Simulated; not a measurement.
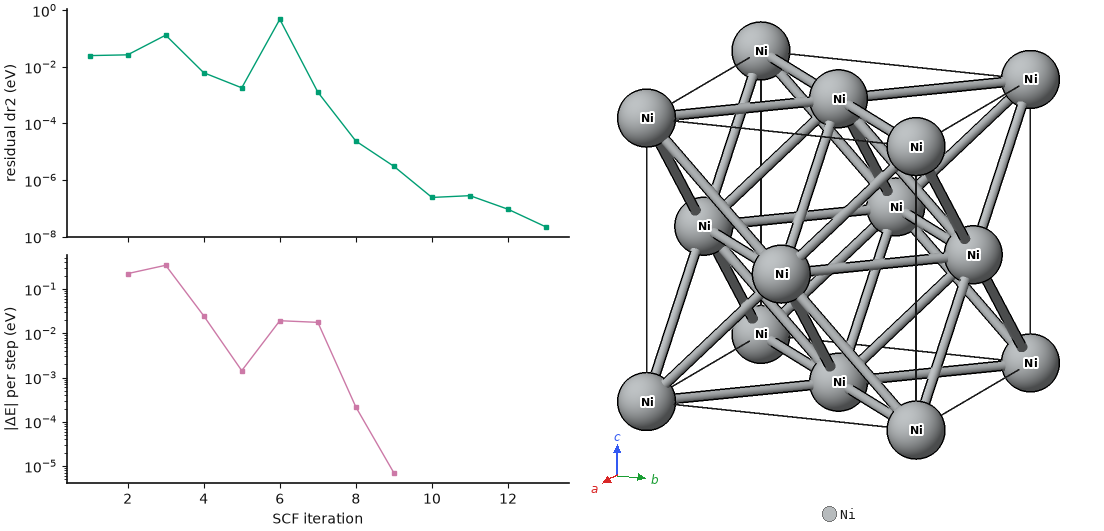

Beside the plot: the structure in its conventional cell.

Figure. SCF iterations of a calculation: density residual dr2, step-to-step change of the Harris–Foulkes energy. The run: Ni (Fm-3m, 2 atoms in the cell), by the program, DFT, PBE, PAW, plane waves, scalar-relativistic; cutoff 420 eV, 7×13×13 k-mesh, Gaussian smearing of 0.1 eV, collinear spins. Setting under test: the moments of the best typed start, symmetry off, no search for lower states. Energy differences below 3 × 10⁻⁶ eV aren't drawn. dr2 is the charge part; the magnetisation has a residual of its own.

It converged, after 13 iterations. The residual falls unevenly and jumps up by a factor of two or more twice on the way down, most sharply at step 6 (by a factor of about 300). The program put off closing at iteration 12, as the moment had not settled. The residual starts near 0.03 and ends near 2 × 10⁻⁸ eV.

The run behind this (2 atoms in its input) took 26 s on 2 threads (processor not recorded). The program was a development build.
